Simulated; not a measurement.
## H_i (bond centre, by F) (0) in a 72-atom cell of MgF2 (P4_2/mnm)

Wanted: the geometry of H_i (bond centre, by F) at charge 0 in MgF2 (P4_2/mnm), and the states that it brings. We take a cell of 72 host atoms with 1 H put in.

Calculated with an electronic-structure code; plane-wave PAW DFT, PBEsol; relaxation and single points of a defect supercell.

**1. The starting structure**

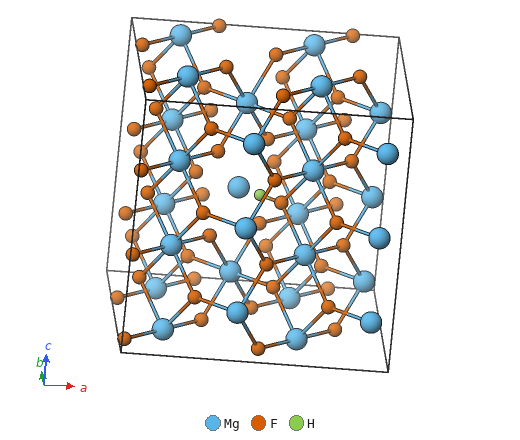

The starting structure, seen slightly off an axis (magnesium blue, fluorine orange, hydrogen green). Some periodic images of atoms are drawn too.

The cell holds 73 atoms: 24 Mg, 48 F and 1 H. Its edges and angles: a = 9.279 Å, b = 9.279 Å, c = 9.191 Å, α = 90.0°, β = 90.0°, γ = 90.0°. It derives from MgF2 (space group P4_2/mnm). Nearest the centre at fractional (0.326, 0.674, 0.500): H73 at 0.00 Å, Mg25 at 0.99 Å, F28 at 1.00 Å, F27 at 2.24 Å, F35 at 2.24 Å, F33 at 2.24 Å, F29 at 2.24 Å, Mg62 at 2.75 Å.

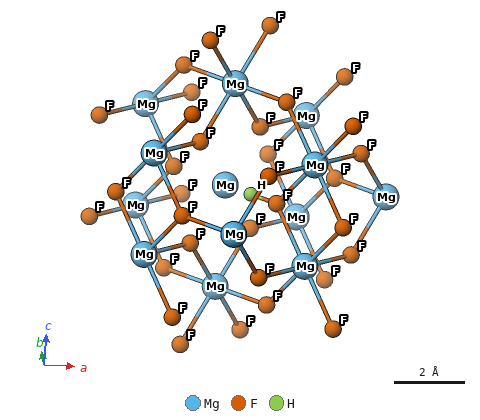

The atoms within 5 Å of the centre.

Screening for the image-charge correction: ε∞ = (2.03, 2.03, 2.06), ε0 = (5.73, 5.73, 4.84), from a response run on this crystal (DFPT, PBEsol) at that run's own cell.

The cell's shortest repeat is 9.2 Å.

The total moment is held at 1 μB.

**2. Relaxation, PBEsol**

Random displacements of about 0.05 Å break the site symmetry at the start, so that the relaxation can reach a distorted minimum if there is one. Forces are taken at one point at (¼, ¼, ¼). The electron count is odd, so at least one spin is unpaired; this run locks the moment at 1 μB.

Input file q0_M1.relax/input.yaml:

```yaml
crystal:
  lattice:
    - [9.27873723, 0.0, 0.0]
    - [0.0, 9.27873723, 0.0]
    - [0.0, 0.0, 9.19092355]
  atoms:
    - { symbol: Mg, position: [0.25, 0.25, 0.16666667] }
    - { symbol: Mg, position: [0.0, 0.0, 0.0] }
    - { symbol: F, position: [0.34826869, 0.34826869, 0.0] }
    - { symbol: F, position: [0.40173131, 0.09826869, 0.16666667] }
    - { symbol: F, position: [0.15173131, 0.15173131, 0.0] }
    - { symbol: F, position: [0.09826869, 0.40173131, 0.16666667] }
    - { symbol: Mg, position: [0.25, 0.25, 0.5] }
    - { symbol: Mg, position: [0.0, 0.0, 0.33333333] }
    - { symbol: F, position: [0.34826869, 0.34826869, 0.33333333] }
    - { symbol: F, position: [0.40173131, 0.09826869, 0.5] }
    - { symbol: F, position: [0.15173131, 0.15173131, 0.33333333] }
    - { symbol: F, position: [0.09826869, 0.40173131, 0.5] }
    - { symbol: Mg, position: [0.25, 0.25, 0.83333333] }
    - { symbol: Mg, position: [0.0, 0.0, 0.66666667] }
    - { symbol: F, position: [0.34826869, 0.34826869, 0.66666667] }
    - { symbol: F, position: [0.40173131, 0.09826869, 0.83333333] }
    - { symbol: F, position: [0.15173131, 0.15173131, 0.66666667] }
    - { symbol: F, position: [0.09826869, 0.40173131, 0.83333333] }
    - { symbol: Mg, position: [0.25, 0.75, 0.16666667] }
    - { symbol: Mg, position: [0.0, 0.5, 0.0] }
    - { symbol: F, position: [0.34826869, 0.84826869, 0.0] }
    - { symbol: F, position: [0.40173131, 0.59826869, 0.16666667] }
    - { symbol: F, position: [0.15173131, 0.65173131, 0.0] }
    - { symbol: F, position: [0.09826869, 0.90173131, 0.16666667] }
    - { symbol: Mg, position: [0.25, 0.75, 0.5] }
    - { symbol: Mg, position: [0.0, 0.5, 0.33333333] }
    - { symbol: F, position: [0.34826869, 0.84826869, 0.33333333] }
    - { symbol: F, position: [0.40173131, 0.59826869, 0.5] }
    - { symbol: F, position: [0.15173131, 0.65173131, 0.33333333] }
    - { symbol: F, position: [0.09826869, 0.90173131, 0.5] }
    - { symbol: Mg, position: [0.25, 0.75, 0.83333333] }
    - { symbol: Mg, position: [0.0, 0.5, 0.66666667] }
    - { symbol: F, position: [0.34826869, 0.84826869, 0.66666667] }
    - { symbol: F, position: [0.40173131, 0.59826869, 0.83333333] }
    - { symbol: F, position: [0.15173131, 0.65173131, 0.66666667] }
    - { symbol: F, position: [0.09826869, 0.90173131, 0.83333333] }
    - { symbol: Mg, position: [0.75, 0.25, 0.16666667] }
    - { symbol: Mg, position: [0.5, 0.0, 0.0] }
    - { symbol: F, position: [0.84826869, 0.34826869, 0.0] }
    - { symbol: F, position: [0.90173131, 0.09826869, 0.16666667] }
    - { symbol: F, position: [0.65173131, 0.15173131, 0.0] }
    - { symbol: F, position: [0.59826869, 0.40173131, 0.16666667] }
    - { symbol: Mg, position: [0.75, 0.25, 0.5] }
    - { symbol: Mg, position: [0.5, 0.0, 0.33333333] }
    - { symbol: F, position: [0.84826869, 0.34826869, 0.33333333] }
    - { symbol: F, position: [0.90173131, 0.09826869, 0.5] }
    - { symbol: F, position: [0.65173131, 0.15173131, 0.33333333] }
    - { symbol: F, position: [0.59826869, 0.40173131, 0.5] }
    - { symbol: Mg, position: [0.75, 0.25, 0.83333333] }
    - { symbol: Mg, position: [0.5, 0.0, 0.66666667] }
    - { symbol: F, position: [0.84826869, 0.34826869, 0.66666667] }
    - { symbol: F, position: [0.90173131, 0.09826869, 0.83333333] }
    - { symbol: F, position: [0.65173131, 0.15173131, 0.66666667] }
    - { symbol: F, position: [0.59826869, 0.40173131, 0.83333333] }
    - { symbol: Mg, position: [0.75, 0.75, 0.16666667] }
    - { symbol: Mg, position: [0.5, 0.5, 0.0] }
    - { symbol: F, position: [0.84826869, 0.84826869, 0.0] }
    - { symbol: F, position: [0.90173131, 0.59826869, 0.16666667] }
    - { symbol: F, position: [0.65173131, 0.65173131, 0.0] }
    - { symbol: F, position: [0.59826869, 0.90173131, 0.16666667] }
    - { symbol: Mg, position: [0.75, 0.75, 0.5] }
    - { symbol: Mg, position: [0.5, 0.5, 0.33333333] }
    - { symbol: F, position: [0.84826869, 0.84826869, 0.33333333] }
    - { symbol: F, position: [0.90173131, 0.59826869, 0.5] }
    - { symbol: F, position: [0.65173131, 0.65173131, 0.33333333] }
    - { symbol: F, position: [0.59826869, 0.90173131, 0.5] }
    - { symbol: Mg, position: [0.75, 0.75, 0.83333333] }
    - { symbol: Mg, position: [0.5, 0.5, 0.66666667] }
    - { symbol: F, position: [0.84826869, 0.84826869, 0.66666667] }
    - { symbol: F, position: [0.90173131, 0.59826869, 0.83333333] }
    - { symbol: F, position: [0.65173131, 0.65173131, 0.66666667] }
    - { symbol: F, position: [0.59826869, 0.90173131, 0.83333333] }
    - { symbol: H, position: [0.32573, 0.67427, 0.5] }
  host:
    repeats: [2, 2, 3]
    atoms:
      - { symbol: Mg, position: [0.5, 0.5, 0.5] }
      - { symbol: Mg, position: [0.0, 0.0, 0.0] }
      - { symbol: F, position: [0.69653738, 0.69653738, 0.0] }
      - { symbol: F, position: [0.80346262, 0.19653738, 0.5] }
      - { symbol: F, position: [0.30346262, 0.30346262, 0.0] }
      - { symbol: F, position: [0.19653738, 0.80346262, 0.5] }
basis:
  ecutwfc: 420
  xc_grid: 2
hamiltonian:
  xc: pbesol
  pseudopotentials: { kind: paw, paw: { folder: soft_1 }, xc_functional: pbe }
kpoints:
  mp_grid: { grid: [1, 1, 1], shift: [0.25, 0.25, 0.25] }
magnetization:
  spin_polarized: true
  initial_magnetization: 1
  spin_locking: { lock_magnetization: hard }
scf:
  occupations: { method: fixed }
  max_iter: 80
output:
  forces: true
  charged_corrections:
    epsilon: [2.03, 2.03, 2.06]
    static_epsilon: [5.73, 5.73, 4.84]
    defect_position: [0.32573, 0.67427, 0.5]
relax:
  f_tol: 0.02
  max_steps: 80
  random_displacement: { amplitude: 0.05, seed: 8556 }
checkpoint:
  write: "../q0_M1.relax.run"
  compress: false
  write_wavefunctions: true
  write_every: 100000
```

Started as:

```bash
$ dft run input.yaml --threads 4 --pin off --max-ram 7536MiB --backend cpu --events-out ev --progress --plain --runs-dir out
```

Numbers of over 12 decimals in the logs are rounded to 6 here.

What it wrote:

```text
[... repeated set-up lines and file paths are left out, and long positions are rounded to six places ...]
Engine: dft, aarch64-unknown-linux-gnu
Pseudopotentials: kind: paw
Pseudopotential: Mg, paw, valence charge 10, recommended cutoff 420 eV (normal), soft_1/Mg.paw
Pseudopotential: F, paw, valence charge 7, recommended cutoff 420 eV (normal), soft_1/F.paw
Pseudopotential: H, paw, valence charge 1, recommended cutoff 420 eV (normal), soft_1/H.paw
Functional definition: PBEsol
  exchange = pbesol_x
  correlation = pbesol_c
Crystal: 73 atoms, lattice volume = 791.292 Å³
Basis set: ecut = 420 eV, 15483 PW (Γ), exchange–correlation on 128×128×128 points (8 copies of the dense FFT grid, shifted against one another)
Bands: 362, of which v1, the nominal top of the filled ones, is band 289 counted from 1 (288 counted from 0)
Symmetry: 1 space group operations
k-points: 1
Non-local potential: Mg, projectors of the file, l = 0: 3, l = 1: 2, l = 2: 1
Non-local potential: F, projectors of the file, l = 0: 2, l = 1: 2, l = 2: 1
Non-local potential: H, projectors of the file, l = 0: 2, l = 1: 1
PAW form: soft (Blöchl's): semilocal exchange-correlation on the pseudo side does not see the compensation charge
PAW frozen core: Mg, regenerated for the run's functional, and the local potential with it (the file was generated under x = pbe(κ = 0.804, μ = 0.219515), c = pbe(β = 0.066725))
PAW frozen core: F, regenerated for the run's functional, and the local potential with it (the file was generated under x = pbe(κ = 0.804, μ = 0.219515), c = pbe(β = 0.066725))
PAW one-centre angular grid: Mg, 110 points (default); XC on 64 Gauss nodes
PAW one-centre angular grid: F, 110 points (default); XC on 64 Gauss nodes
PAW one-centre angular grid: H, 110 points (default); XC on 64 Gauss nodes
Initial density: superposition of atomic densities (chi_scale 0.1, normalization cell, long waves kept (reshape's long-wave potential 0.09 eV rms))
Starting moments: Σ|m| = 1 μB on 73 of 73 sites
Initial wavefunctions: pseudopotential atomic-orbital guess
Functional: x = pbesol(κ = 0.804, μ = 0.123457), c = pbesol(β = 0.046)
SCF iter   1: F=—  HF=-84458.939226 eV  |F-HF|=—  |Δ(HF+E_count)|=         —  Δρ=6.00e-2 (↑5.85e-2 ↓6.00e-2)  dr2=7.45e1  dr2_m=6.63e-2  M=1.000 μB ∫|m|=1.002 μB  β_m=0.30  ethr=3.10e-3  ⟨swp⟩=5.0  Hψ=2252  notcnv=0  defer=140
preconditioner: auto → Resta (q_TF=auto, 2.588 Å⁻¹)  ε∞=3.6  [insulator: Δε(μ)=0.969 eV  Ē_g=13.878 eV  n_scr=250 (ndim 8)  ℏωp=22.4 eV  f_vac=0.003  ε∞_Penn≈3.6]
spin=Collinear: Resta preconditioning applied to the charge; magnetization (m = ρ↑ − ρ↓) channel mixes plain (no charge-response kernel on spin).
SCF iter   2: F=—  HF=-84442.003996 eV  |F-HF|=—  |Δ(HF+E_count)|=    1.69e1  Δρ=3.57e-2 (↑3.46e-2 ↓3.57e-2)  dr2=3.04e1  dr2_m=6.01e-2  M=1.000 μB ∫|m|=1.005 μB  β_m=0.51  ethr=3.10e-3  ⟨swp⟩=3.0  Hψ=1311  notcnv=0  defer=140
SCF iter   3: F=—  HF=-84433.492896 eV  |F-HF|=—  |Δ(HF+E_count)|=    8.51e0  Δρ=1.02e-2 (↑9.85e-3 ↓1.02e-2)  dr2=3.90e0  dr2_m=1.93e-3  M=1.000 μB ∫|m|=1.017 μB  β_m=0.64  ethr=3.10e-3  ⟨swp⟩=3.0  Hψ=1178  notcnv=0  defer=139
SCF iter   4: F=—  HF=-84432.512681 eV  |F-HF|=—  |Δ(HF+E_count)|=   9.80e-1  Δρ=2.85e-3 (↑2.85e-3 ↓2.66e-3)  dr2=2.62e-1  dr2_m=1.55e-3  M=1.000 μB ∫|m|=1.029 μB  β_m=0.71  ethr=6.76e-4  ⟨swp⟩=3.0  Hψ=1072  notcnv=0  defer=140
SCF iter   5: F=—  HF=-84432.503973 eV  |F-HF|=—  |Δ(HF+E_count)|=   8.71e-3  Δρ=1.34e-3 (↑1.34e-3 ↓1.14e-3)  dr2=3.26e-2  dr2_m=4.22e-4  M=1.000 μB ∫|m|=1.032 μB  β_m=0.75  ethr=4.54e-5  ⟨swp⟩=3.0  Hψ=1217  notcnv=0  defer=143
SCF iter   6: F=—  HF=-84432.514933 eV  |F-HF|=—  |Δ(HF+E_count)|=   1.10e-2  Δρ=6.11e-4 (↑6.11e-4 ↓5.36e-4)  dr2=7.48e-3  dr2_m=7.20e-5  M=1.000 μB ∫|m|=1.031 μB  β_m=0.76  ethr=5.66e-6  ⟨swp⟩=3.0  Hψ=1315  notcnv=0  defer=143
SCF iter   7: F=—  HF=-84432.519512 eV  |F-HF|=—  |Δ(HF+E_count)|=   4.58e-3  Δρ=1.08e-4 (↑1.08e-4 ↓9.92e-5)  dr2=2.10e-4  dr2_m=3.47e-6  M=1.000 μB ∫|m|=1.031 μB  β_m=0.88  ethr=1.30e-6  ⟨swp⟩=2.0  Hψ=1137  notcnv=0  defer=143
SCF iter   8: F=—  HF=-84432.519872 eV  |F-HF|=—  |Δ(HF+E_count)|=   3.60e-4  Δρ=4.39e-5 (↑4.39e-5 ↓4.27e-5)  dr2=3.32e-5  dr2_m=1.13e-7  M=1.000 μB ∫|m|=1.031 μB  β_m=0.78  ethr=3.64e-8  ⟨swp⟩=2.5  Hψ=1208  notcnv=0  defer=143
SCF iter   9: F=-84432.519873 eV  HF=-84432.519872 eV  |F-HF|=1.39e-6  |Δ(HF+E_count)|=   5.39e-7  Δρ=1.27e-5 (↑1.27e-5 ↓1.22e-5)  dr2=3.24e-6  dr2_m=2.32e-8  M=1.000 μB ∫|m|=1.031 μB  ethr=1.73e-9  ⟨swp⟩=4.0  Hψ=1816  notcnv=0
SCF 1 converged in 9 iterations: F = -84432.519873 eV  dr2 = 3.24e-6
  greatest PAW one-centre occupation: 1.004 electrons in one spin orbital (limit 2), on the Mg atom at site 24 (counted from 0), in its partial waves of l = 1
relax step   1: F+E_penalty+E_count = -84432.51987297 eV  Δ(F+E_penalty+E_count) = +0.000e0 eV  max|allowed force component| = 1.936e1 eV/Å  Δτ_max = 0.0000 Å  (9 SCF iters, dr2 threshold 1.00e-5 eV, accepted)
[... the SCF cycles and remarks between the steps are left out from here to the last step ...]
relax step   2: F+E_penalty+E_count = -84436.30076268 eV  Δ(F+E_penalty+E_count) = -3.781e0 eV  max|allowed force component| = 1.306e1 eV/Å  Δτ_max = 0.0836 Å  (6 SCF iters, dr2 threshold 1.00e-4 eV, accepted)
relax step   3: F+E_penalty+E_count = -84440.30609292 eV  Δ(F+E_penalty+E_count) = -4.005e0 eV  max|allowed force component| = 4.130e0 eV/Å  Δτ_max = 0.1916 Å  (6 SCF iters, dr2 threshold 1.00e-4 eV, accepted)
relax step   4: F+E_penalty+E_count = -84441.71386229 eV  Δ(F+E_penalty+E_count) = -1.408e0 eV  max|allowed force component| = 1.853e0 eV/Å  Δτ_max = 0.2000 Å  (6 SCF iters, dr2 threshold 1.00e-4 eV, accepted)
relax step   5: F+E_penalty+E_count = -84442.11716489 eV  Δ(F+E_penalty+E_count) = -4.033e-1 eV  max|allowed force component| = 5.688e-1 eV/Å  Δτ_max = 0.1956 Å  (5 SCF iters, dr2 threshold 1.00e-4 eV, accepted)
relax step   6: F+E_penalty+E_count = -84442.29771681 eV  Δ(F+E_penalty+E_count) = -1.806e-1 eV  max|allowed force component| = 7.475e-1 eV/Å  Δτ_max = 0.2000 Å  (6 SCF iters, dr2 threshold 3.05e-5 eV, accepted)
relax step   7: F+E_penalty+E_count = -84442.50859818 eV  Δ(F+E_penalty+E_count) = -2.109e-1 eV  max|allowed force component| = 7.188e-1 eV/Å  Δτ_max = 0.1985 Å  (6 SCF iters, dr2 threshold 5.27e-5 eV, accepted)
relax step   8: F+E_penalty+E_count = -84442.74996225 eV  Δ(F+E_penalty+E_count) = -2.414e-1 eV  max|allowed force component| = 5.852e-1 eV/Å  Δτ_max = 0.2000 Å  (5 SCF iters, dr2 threshold 1.00e-4 eV, accepted)
relax step   9: F+E_penalty+E_count = -84442.99752395 eV  Δ(F+E_penalty+E_count) = -2.476e-1 eV  max|allowed force component| = 4.106e-1 eV/Å  Δτ_max = 0.1951 Å  (5 SCF iters, dr2 threshold 1.00e-4 eV, accepted)
relax step  10: F+E_penalty+E_count = -84443.24089019 eV  Δ(F+E_penalty+E_count) = -2.434e-1 eV  max|allowed force component| = 3.265e-1 eV/Å  Δτ_max = 0.1921 Å  (6 SCF iters, dr2 threshold 8.30e-5 eV, accepted)
relax step  11: F+E_penalty+E_count = -84443.36680590 eV  Δ(F+E_penalty+E_count) = -1.259e-1 eV  max|allowed force component| = 1.273e-1 eV/Å  Δτ_max = 0.2000 Å  (6 SCF iters, dr2 threshold 5.25e-5 eV, accepted)
relax step  12: F+E_penalty+E_count = -84443.39237020 eV  Δ(F+E_penalty+E_count) = -2.556e-2 eV  max|allowed force component| = 1.064e-2 eV/Å  Δτ_max = 0.1149 Å  (7 SCF iters, dr2 threshold 2.47e-6 eV, accepted)
relax step  13: F+E_penalty+E_count = -84443.39237032 eV  Δ(F+E_penalty+E_count) = -1.166e-7 eV  max|allowed force component| = 1.048e-2 eV/Å  Δτ_max = 0.0000 Å  (4 SCF iters, accepted)
relax step  14: F+E_penalty+E_count = -84443.39233164 eV  Δ(F+E_penalty+E_count) = +3.868e-5 eV  max|allowed force component| = 2.967e-2 eV/Å  Δτ_max = 0.0209 Å  (7 SCF iters, rejected (line search))
SCF iter   1: F=—  HF=-84443.389575 eV  |F-HF|=—  |Δ(HF+E_count)|=         —  Δρ=2.29e-4 (↑2.29e-4 ↓2.08e-4)  dr2=2.05e-4  dr2_m=2.60e-4  M=1.000 μB ∫|m|=1.037 μB  β_m=0.30  ethr=3.12e-7  ⟨swp⟩=5.0  Hψ=1519  notcnv=0  defer=143
SCF iter   2: F=—  HF=-84443.390129 eV  |F-HF|=—  |Δ(HF+E_count)|=   5.54e-4  Δρ=1.71e-4 (↑1.71e-4 ↓1.40e-4)  dr2=9.01e-5  dr2_m=1.36e-4  M=1.000 μB ∫|m|=1.037 μB  β_m=0.63  ethr=3.55e-8  ⟨swp⟩=2.0  Hψ=1056  notcnv=0  defer=139
SCF iter   3: F=—  HF=-84443.392584 eV  |F-HF|=—  |Δ(HF+E_count)|=   2.46e-3  Δρ=3.18e-5 (↑3.18e-5 ↓3.04e-5)  dr2=1.28e-5  dr2_m=1.87e-6  M=1.000 μB ∫|m|=1.037 μB  β_m=0.58  ethr=1.56e-8  ⟨swp⟩=2.0  Hψ=1117  notcnv=0  defer=139
SCF iter   4: F=—  HF=-84443.392588 eV  |F-HF|=—  |Δ(HF+E_count)|=   3.58e-6  Δρ=6.59e-6 (↑5.70e-6 ↓6.59e-6)  dr2=4.29e-7  dr2_m=9.41e-8  M=1.000 μB ∫|m|=1.037 μB  β_m=0.77  ethr=2.22e-9  ⟨swp⟩=2.0  Hψ=1040  notcnv=0  defer=139
iter 5 did not close the SCF: its close was put off for a magnetic moment that had not settled (scf_convergence_deferred on its scf_iter line)
SCF iter   5: F=-84443.392588 eV  HF=-84443.392588 eV  |F-HF|=8.13e-9  |Δ(HF+E_count)|=   2.13e-7  Δρ=1.41e-6 (↑1.29e-6 ↓1.41e-6)  dr2=3.63e-8  dr2_m=1.91e-9  M=1.000 μB ∫|m|=1.037 μB  β_m=0.78  ethr=1.73e-11  ⟨swp⟩=4.0  Hψ=1888  notcnv=0
SCF iter   6: F=-84443.392588 eV  HF=-84443.392588 eV  |F-HF|=4.34e-9  |Δ(HF+E_count)|=   3.68e-9  Δρ=6.91e-7 (↑6.30e-7 ↓6.91e-7)  dr2=8.00e-9  dr2_m=2.29e-10  M=1.000 μB ∫|m|=1.037 μB  ethr=6.29e-12  ⟨swp⟩=2.0  Hψ=1707  notcnv=0
SCF 15 converged in 6 iterations: F = -84443.392588 eV  dr2 = 8.00e-9
relax step  15: F+E_penalty+E_count = -84443.39258779 eV  Δ(F+E_penalty+E_count) = -2.175e-4 eV  max|allowed force component| = 1.202e-2 eV/Å  Δτ_max = 0.0101 Å  (6 SCF iters, accepted)
NSCF: frozen V_eff on 1 k-points
the band table was solved once a step of the walk had ended and its energy, with any forces and stress, was formed, with the checks that follow a solve (2968 applications of the Hamiltonian). They found nothing against the state; [...]
SCF converged after 6 iterations
Stability checked in part: among states of this total moment the steps that led to this state did not find it unstable. No probe was made; neither looks for a lower state of another moment (fixed_total_moment; see scf.lower_state_search)
Magnetization: 1.0000 μB (289.0000 up, 288.0000 down)
Absolute magnetization: 1.0369 μB (∫|ρ↑−ρ↓|, with the PAW one-centre terms)
Spin contamination: 0.0018 ħ² per cell (⟨S²⟩ above its minimum at these occupations)
Per-site moments (μB) at R_I (Å): [(1.3882574004108735e-5, 0.819916), (1.3665008505970734e-5, 0.820023), (3.587820910179101e-5, 0.821407), [... 70 left out ...]
Free energy (F): -84443.392588 eV
Harris-Foulkes:  -84443.392588 eV  (|F-HF|=4.34e-9)
Internal energy: -84443.392588 eV  (E = F + TS)
E sigma→0 (E₀):  -84443.392588 eV
Fermi energy:    5.491428 (↑ 5.491428, ↓ 2.132207) eV
--- Per-component energies (eV) ---
  E_band       = -9876.766920
  E_kinetic    = 11262.517315
  E_local      = -66219.568904  (includes V_loc(G=0)·N_el)
  E_nonlocal   = 8888.550530
  E_hartree    = 23139.787427
  E_xc         = -4316.814694
  E_vxc        = -5576.018756  (∫ρ·V_xc dr)
  E_paw        = -16474.815287  (= ΣΔE_a)
  E_vpaw       = -4511.852962  (= ΣTr[D̂ρ^β])
  E_aug_tail   = 0.029951  (compensation charges beyond the density's cutoff)
  E_ewald      = -40726.528871
  E_core_change = 3.449944  (= ΣΔE_core)
  E_smearing   = -0.000000  (= −TS)
  E_closure    = -0.000000  (closes the sum)
  Σ components = -84443.392588   (vs F -84443.392588, Δ=0.00e0)
--- Forces (eV/Å), atoms counted from 1 ---
  atom   1  Mg     0.00391621    -0.00088422    -0.00076419
  atom   2  Mg     0.00243373    -0.00134276    -0.00083960
  [... 22 atoms left out ...]
  atom  25  Mg    -0.00374364     0.00431389     0.00082164
  [... 1 atom left out ...]
  atom  27  F     -0.00420582     0.00031009    -0.00392525
  atom  28  F     -0.00658025    -0.01201808     0.00033617
  atom  29  F     -0.00028726    -0.00161662     0.00302854
  atom  30  F      0.00044954     0.00125670    -0.00065690
  [... 2 atoms left out ...]
  atom  33  F     -0.00459065     0.00131701     0.00434932
  [... 1 atom left out ...]
  atom  35  F      0.00007678    -0.00246815    -0.00301259
  [... 26 atoms left out ...]
  atom  62  Mg     0.00357356     0.00029236     0.00276885
  [... 5 atoms left out ...]
  atom  68  Mg     0.00262112     0.00155152    -0.00202404
  [... 4 atoms left out ...]
  atom  73  H      0.00817125     0.00688355     0.00157527
  max |Σ_I F_I| component: 3.75e-5 eV/Å
--- Band table (eV) ---
  k-point 0 ↑: bands = ["-68.3011", "-68.2997", "-68.2629", "-68.2600", [... 354 left out ...] "17.8623", "17.8811", "17.9132", "17.9913"]
  k-point 0 ↓: bands = ["-68.3005", "-68.2991", "-68.2631", "-68.2601", [... 354 left out ...] "17.8663", "17.9019", "17.9433", "17.9958"]
--- Relaxed structure (15 steps of the walk, 14 accepted, 0 SCFs on fresh bases) ---
  F+E_penalty+E_count = -84443.39258779 eV   max|allowed force component| = 1.202e-2 eV/Å
  atoms:
    - { symbol: Mg, position: [0.246844, 0.247491, 0.166488] }
    - { symbol: Mg, position: [-0.003840, -0.000771, 0.000304] }
    [... 22 atoms left out ...]
    - { symbol: Mg, position: [0.245001, 0.747774, 0.500294] }
    [... 1 atom left out ...]
    - { symbol: F, position: [0.344336, 0.849397, 0.333077] }
    - { symbol: F, position: [0.380375, 0.576243, 0.500396] }
    - { symbol: F, position: [0.146839, 0.652716, 0.332141] }
    - { symbol: F, position: [0.095128, 0.900632, 0.500352] }
    [... 2 atoms left out ...]
    - { symbol: F, position: [0.344804, 0.848983, 0.667362] }
    [... 1 atom left out ...]
    - { symbol: F, position: [0.146810, 0.652782, 0.668496] }
    [... 26 atoms left out ...]
    - { symbol: Mg, position: [0.496769, 0.495904, 0.333056] }
    [... 5 atoms left out ...]
    - { symbol: Mg, position: [0.496725, 0.495934, 0.667663] }
    [... 4 atoms left out ...]
    - { symbol: H, position: [0.497293, 0.748681, 0.498569] }
```

The job ended after 6.7 min (4 threads of Arm Neoverse V1, shared host; peak memory 3.2 GiB; 26 min of CPU time).

(Part 1 of 2 ends here.)

[Logs are printed without paths, hosts, clocks, repeated set-up lines and the standing remarks that a program may print on its own settings, such as how far it seeks lower states.]

[Hosts, paths, dates, database ids (printed as entryN), source tags and the programs' standing remarks are cut or masked in the printed files.]

[A defect's name tells the site on which it was built; relaxed atoms can leave that site.]

[For some hosts the program warned that the k-mesh of the response run may be too coarse for force constants and the static dielectric constant; such warnings are not shown here.]
